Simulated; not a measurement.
# EPR of an interstitial H atom in KCl, from first principles

Density-functional theory (PBE) gave the hyperfine couplings of this centre in KCl (spin 1/2), and a spin Hamiltonian with them the powder spectrum at 9.5 GHz, with a chosen line width of 0.38 mT. Nothing here is fitted to an experiment.

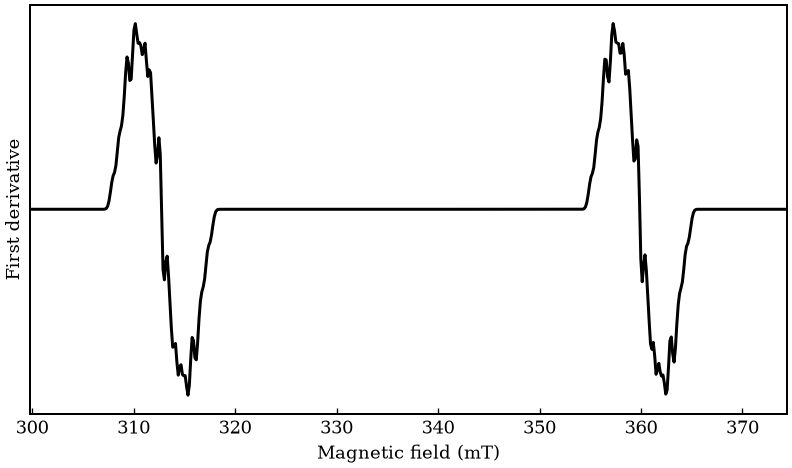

| nucleus | number | distance (Å) | abundance (%) | A_iso (MHz) | principal values (MHz) |
| --- | --- | --- | --- | --- | --- |
| ¹H | 1 | 0.00 | 99.99 | 1318.1 | 1317.9, 1317.9, 1318.6 |
| ³⁵Cl | 3 | 2.75 | 75.78 | 20.5 | 11.2, 11.2, 39.1 |
| ³⁵Cl | 1 | 2.81 | 75.78 | 17.4 | 9.3, 9.3, 33.5 |
| ³⁹K | 1 | 2.72 | 93.26 | 0.5 | 0.0, 0.0, 1.4 |
| ³⁹K | 3 | 2.74 | 93.26 | 0.4 | 0.0, 0.0, 1.3 |

The strongest coupling in the table to an abundant isotope is that of the ¹H nucleus: 1318 MHz or 46.9 mT. By itself it splits the signal into 2 lines. Without any nuclei the signal would lie at 337.9 mT (g = 2.0085). The g shifts come from orbital moments inside spheres around the atoms. The cell has 17 atoms, which puts neighbouring centres 8.9 Å apart. That is far more crowded than in a dilute crystal. Atoms that lie as near to a neighbouring centre as to this one are left out.

Values given without a source come from calculations.

Measured cost of this study's runs, whether or not they are used above (K8HCl8, 17 atoms, k-mesh 2×2×2), on shared hosts:

| program | run | level | cutoff | hardware | wall time |
| --- | --- | --- | --- | --- | --- |
| unnamed code | relaxation of atoms | PBE, spin-polarised | 420 eV | 4 threads of Arm Neoverse V1 | 16 s |
| unnamed code | SCF | PBE, spin-polarised | 420 eV | 4 threads of Arm Neoverse V1 | 9.6 s |
